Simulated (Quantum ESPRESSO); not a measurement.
# Magnetism of NiI₂ against volume

NiI₂, trigonal, space group R3̄m (No. 166); a = 3.928 Å and c = 19.808 Å. Three magnetic states were followed over a range of volumes, computed with PBE+U in Quantum ESPRESSO (a plane-wave cutoff of 544 eV and 6 × 6 × 6 k-points), with U = 6 eV on Ni d; the cell was scaled and nothing relaxed.

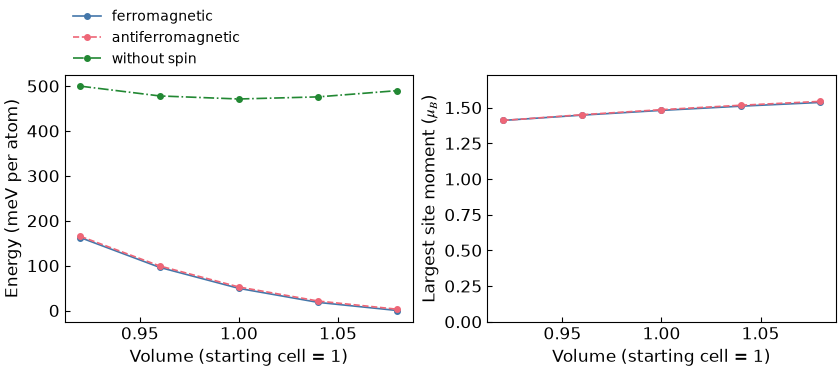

In the antiferromagnetic state 4 of 6 magnetic neighbours at 3.93 Å are antiparallel. Of the states tried, the ferromagnetic one is lowest at every volume. In the ferromagnetic state the largest moment grows from 1.41 to 1.54 μB as the cell expands from 0.92 to 1.08. The real crystal takes a spiral order below about 59 K (PMC11481216), which collinear runs can't give. The cell is a computed one from the Materials Project, not a measured one.

Measured cost of this study's runs, whether or not they are used above (Quantum ESPRESSO's pw.x, SCF, NiI2, cutoff 544.2 eV), all on 4 MPI ranks of Arm Neoverse V1, shared host:

| level | atoms | k-mesh | runs | wall time |
| --- | --- | --- | --- | --- |
| PBE+U, spin-polarised | 3 | 6×6×6 | 5 | 1.7 to 2.2 min each |
| PBE+U, spin-polarised | 6 | 6×6×3 | 5 | 8.2 to 11 min each |
| PBE+U | 3 | 6×6×6 | 5 | 42 to 49 s each |

[This study's Quantum ESPRESSO runs used version 7.5.]
